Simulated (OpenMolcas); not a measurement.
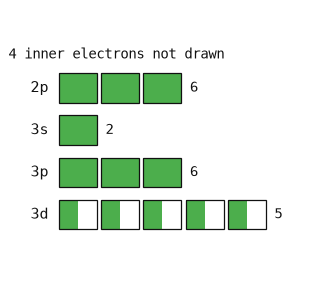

The outer shells of the leading configuration of the lowest level: a box for each of the 2l + 1 orbitals, shaded by the share of the shell that is filled, with the electron count at the right.

# Multiconfigurational calculation: Fe³⁺ (part 1 of 2)

Fe³⁺, among 8 point charges of −0.75 e at 1.82 Å, cube (Oh), whose field is part of the energies. Computed at this level: state-averaged CASSCF, active space 5 electrons in the shell 3d, basis ANO-RCC-VTZP, DKH2 scalar Hamiltonian, spin-orbit coupling by RASSI with atomic mean-field integrals (OpenMolcas).

## Output (extracts)
```
--- SEWARD ---
Basis set label: FE.ANO-RCC...6S5P3D2F1G.

      Electronic valence basis set:
      ------------------
      Associated Effective Charge  26.000000 au
      Associated Actual Charge     26.000000 au
      Nuclear Model: Point charge

      Shell  nPrim  nBasis  Cartesian Spherical Contaminant
         s      21       6        X
         p      15       5        X
         d      10       3                 X
         f       6       2                 X
         g       4       1                 X
                  Relativistic Douglas-Kroll-Hess integrals:
                    - DKH order of Hamiltonian: 2
                    - DKH order of Properties : 0
                  Atomic mean-field integrals
--- RASSCF ---
Wave function specifications:
      -----------------------------

      Number of closed shell electrons          18
      Number of electrons in active shells       5
      Max number of holes in RAS1 space          0
      Max nr of electrons in RAS3 space          0
      Number of inactive orbitals                9
      Number of active orbitals                  5
      Number of secondary orbitals              45
      Spin quantum number                      2.5
      State symmetry                             1
Orbital specifications:
      -----------------------

      Symmetry species                           1   2
                                                ag  au
      Frozen orbitals                            0   0
      Inactive orbitals                          3   6
      Active orbitals                            5   0
      RAS1 orbitals                              0   0
      RAS2 orbitals                              5   0
      RAS3 orbitals                              0   0
      Secondary orbitals                        22  23
      Deleted orbitals                           0   0
      Number of basis functions                 30  29
      Number of CSFs                             1
      Number of root(s) required                 1
      Iter CI   SX   CI       RASSCF       Energy    max ROT     max BLB   max BLB  Level Ln srch  Step   QN
          iter iter root      energy       change     param      element    value   shift minimum  type update
 Nr of preliminary CI iterations:   1
      Total energies have been shifted. Add                -1000.00 au
        1   1    9    1  -274.43321422    0.00E+00   1.85E-01*   4  10 2 -3.81E-01*  0.04   0.00    SX    NO
        2   1    9    1  -274.68073085   -2.48E-01*  3.45E-02    5  11 2  2.73E-01*  0.44   0.00    SX    NO
        3   1   10    1  -274.71467704   -3.39E-02*  1.95E-02    6  12 2 -8.23E-02*  0.28   0.00    SX    NO
        4   1    9    1  -274.71921480   -4.54E-03* -8.50E-03    6  12 2  4.27E-02*  0.34   0.00    SX    NO
        5   1    9    1  -274.72019015   -9.75E-04* -2.58E-03    4  10 2 -1.78E-02*  0.31   0.70    QN   YES
        6   1    6    1  -274.72042113   -2.31E-04*  3.10E-05    3  12 2  1.04E-04*  0.32   1.01    QN   YES
        7   1    5    1  -274.72042115   -2.55E-08* -7.08E-06    6  12 2  2.77E-05   0.32   1.16    QN   YES
        8   1    3    1  -274.72042116   -9.93E-10   4.20E-07    6  12 2  3.59E-06   0.32   1.06    QN   YES
      Convergence after  8 iterations
        9   1    3    1  -274.72042116   -6.37E-12   4.20E-07    8  16 1 -2.42E-07   0.32   1.06    QN   YES
      Natural orbitals and occupation numbers for root  1
      sym 1:   1.000000   1.000000   1.000000   1.000000   1.000000
::    RASSCF root number  1 Total energy:  -1274.72042116
--- RASSCF ---
Wave function specifications:
      -----------------------------

      Number of closed shell electrons          18
      Number of electrons in active shells       5
      Max number of holes in RAS1 space          0
      Max nr of electrons in RAS3 space          0
      Number of inactive orbitals                9
      Number of active orbitals                  5
      Number of secondary orbitals              45
      Spin quantum number                      1.5
      State symmetry                             1
Orbital specifications:
      -----------------------

      Symmetry species                           1   2
                                                ag  au
      Frozen orbitals                            0   0
      Inactive orbitals                          3   6
      Active orbitals                            5   0
      RAS1 orbitals                              0   0
      RAS2 orbitals                              5   0
      RAS3 orbitals                              0   0
      Secondary orbitals                        22  23
      Deleted orbitals                           0   0
      Number of basis functions                 30  29
      Number of CSFs                            24
      Number of root(s) required                24
      Iter CI   SX   CI       RASSCF       Energy    max ROT     max BLB   max BLB  Level Ln srch  Step   QN
          iter iter root      energy       change     param      element    value   shift minimum  type update
 Nr of preliminary CI iterations:   1
      Total energies have been shifted. Add                -1000.00 au
        1   1    6    0  -274.50424396    0.00E+00  -1.28E-02    8  16 1 -2.19E-02*  0.32   0.00    SX    NO
        2   1    8    0  -274.50543907   -1.20E-03* -1.82E-03    6  10 2 -1.95E-02*  0.30   0.00    SX    NO
        3   1    8    0  -274.50556599   -1.27E-04* -1.50E-03    6  10 2  4.69E-03*  0.31   0.00    SX    NO
        4   1    8    0  -274.50558863   -2.26E-05*  5.67E-04    6  10 2 -3.14E-03*  0.30   0.00    SX    NO
        5   1    7    0  -274.50559324   -4.61E-06* -2.00E-04    6  10 2  1.25E-03*  0.30   0.68    QN   YES
        6   1    5    0  -274.50559449   -1.26E-06*  5.45E-06    6  10 2 -2.86E-05   0.30   1.00    QN   YES
        7   1    4    0  -274.50559449   -1.01E-09   1.40E-06    6  10 2 -7.57E-06   0.30   1.29    QN   YES
      Convergence after  7 iterations
        8   1    4    0  -274.50559449   -5.41E-11   1.40E-06    6  10 2 -7.74E-08   0.30   1.29    QN   YES
      Natural orbitals and occupation numbers for root  1
      sym 1:   1.210603   0.750196   0.788284   1.251126   0.999790
      Natural orbitals and occupation numbers for root  2
      sym 1:   1.105499   0.654046   1.355811   0.895393   0.989251
      Natural orbitals and occupation numbers for root  3
      sym 1:   0.672332   0.872907   1.125753   0.993252   1.335756
::    RASSCF root number  1 Total energy:  -1274.55281615
::    RASSCF root number  2 Total energy:  -1274.55281615
::    RASSCF root number  3 Total energy:  -1274.55281615
::    RASSCF root number  4 Total energy:  -1274.55104562
::    RASSCF root number  5 Total energy:  -1274.55090947
::    RASSCF root number  6 Total energy:  -1274.55090947
::    RASSCF root number  7 Total energy:  -1274.55071606
::    RASSCF root number  8 Total energy:  -1274.55071606
::    RASSCF root number  9 Total energy:  -1274.55071606
::    RASSCF root number 10 Total energy:  -1274.52284767
::    RASSCF root number 11 Total energy:  -1274.52284767
::    RASSCF root number 12 Total energy:  -1274.52284767
::    RASSCF root number 13 Total energy:  -1274.51000567
::    RASSCF root number 14 Total energy:  -1274.51000567
::    RASSCF root number 15 Total energy:  -1274.50986448
::    RASSCF root number 16 Total energy:  -1274.50986448
::    RASSCF root number 17 Total energy:  -1274.50986448
::    RASSCF root number 18 Total energy:  -1274.43781808
::    RASSCF root number 19 Total energy:  -1274.43592500
::    RASSCF root number 20 Total energy:  -1274.43592500
::    RASSCF root number 21 Total energy:  -1274.43592500
::    RASSCF root number 22 Total energy:  -1274.43568860
::    RASSCF root number 23 Total energy:  -1274.43568860
::    RASSCF root number 24 Total energy:  -1274.43568860
--- RASSCF ---
Wave function specifications:
      -----------------------------

      Number of closed shell electrons          18
      Number of electrons in active shells       5
      Max number of holes in RAS1 space          0
      Max nr of electrons in RAS3 space          0
      Number of inactive orbitals                9
      Number of active orbitals                  5
      Number of secondary orbitals              45
      Spin quantum number                      0.5
      State symmetry                             1
Orbital specifications:
      -----------------------

      Symmetry species                           1   2
                                                ag  au
      Frozen orbitals                            0   0
      Inactive orbitals                          3   6
      Active orbitals                            5   0
      RAS1 orbitals                              0   0
      RAS2 orbitals                              5   0
      RAS3 orbitals                              0   0
      Secondary orbitals                        22  23
      Deleted orbitals                           0   0
      Number of basis functions                 30  29
      Number of CSFs                            75
      Number of root(s) required                75
      Iter CI   SX   CI       RASSCF       Energy    max ROT     max BLB   max BLB  Level Ln srch  Step   QN
          iter iter root      energy       change     param      element    value   shift minimum  type update
 Nr of preliminary CI iterations:   1
      Total energies have been shifted. Add                -1000.00 au
        1   1    7    0  -274.37750842    0.00E+00  -6.78E-03    5  13 1 -1.25E-02*  0.30   0.00    SX    NO
        2   1    8    0  -274.37793608   -4.28E-04*  1.02E-03    6  10 2 -1.18E-02*  0.29   0.00    SX    NO
        3   1    8    0  -274.37798315   -4.71E-05*  8.39E-04    6  10 2  3.03E-03*  0.29   0.00    SX    NO
        4   1    8    0  -274.37799204   -8.89E-06* -3.32E-04    6  10 2 -2.01E-03*  0.29   0.00    SX    NO
        5   1    7    0  -274.37799397   -1.93E-06* -1.17E-04    6  10 2  8.36E-04*  0.29   0.68    QN   YES
        6   1    5    0  -274.37799453   -5.63E-07*  2.47E-06    6  10 2 -1.64E-05   0.29   1.00    QN   YES
        7   1    4    0  -274.37799453   -3.05E-10  -6.37E-07    6  10 2 -4.13E-06   0.29   1.30    QN   YES
      Convergence after  7 iterations
        8   1    4    0  -274.37799453   -1.91E-11  -6.37E-07    6  10 2 -3.77E-08   0.29   1.30    QN   YES
      Natural orbitals and occupation numbers for root  1
      sym 1:   1.298232   0.757501   0.757754   1.237992   0.948522
      Natural orbitals and occupation numbers for root  2
      sym 1:   1.293400   0.735766   0.745307   1.255160   0.970367
      Natural orbitals and occupation numbers for root  3
      sym 1:   1.255159   0.745428   0.735735   1.293379   0.970298
::    RASSCF root number  1 Total energy:  -1274.48113066
::    RASSCF root number  2 Total energy:  -1274.48113066
::    RASSCF root number  3 Total energy:  -1274.48113066
::    RASSCF root number  4 Total energy:  -1274.48021543
::    RASSCF root number  5 Total energy:  -1274.48021543
::    RASSCF root number  6 Total energy:  -1274.48021543
::    RASSCF root number  7 Total energy:  -1274.48001134
::    RASSCF root number  8 Total energy:  -1274.47932751
::    RASSCF root number  9 Total energy:  -1274.47932751
::    RASSCF root number 10 Total energy:  -1274.47932751
::    RASSCF root number 11 Total energy:  -1274.47923411
::    RASSCF root number 12 Total energy:  -1274.47898362
::    RASSCF root number 13 Total energy:  -1274.47898362
::    RASSCF root number 14 Total energy:  -1274.45158731
::    RASSCF root number 15 Total energy:  -1274.45158731
::    RASSCF root number 16 Total energy:  -1274.45158731
::    RASSCF root number 17 Total energy:  -1274.44697052
::    RASSCF root number 18 Total energy:  -1274.44697052
::    RASSCF root number 19 Total energy:  -1274.44169434
::    RASSCF root number 20 Total energy:  -1274.44169434
::    RASSCF root number 21 Total energy:  -1274.44169434
::    RASSCF root number 22 Total energy:  -1274.43996026
::    RASSCF root number 23 Total energy:  -1274.43784731
::    RASSCF root number 24 Total energy:  -1274.43784731
::    RASSCF root number 25 Total energy:  -1274.43784731
::    RASSCF root number 26 Total energy:  -1274.42438747
::    RASSCF root number 27 Total energy:  -1274.42438747
::    RASSCF root number 28 Total energy:  -1274.42438747
::    RASSCF root number 29 Total energy:  -1274.42354456
::    RASSCF root number 30 Total energy:  -1274.42354456
```

(Continued in part 2.) Outcome of the run: converged.

Run time: the OpenMolcas run behind this needed 37 s (wall time) on one thread of Arm Neoverse N1. Launch command: `OMP_NUM_THREADS=1 MOLCAS_MEM=1689 MOLCAS_PROJECT=a pymolcas a.inp > a.log`. The host was shared, so the time is rough.
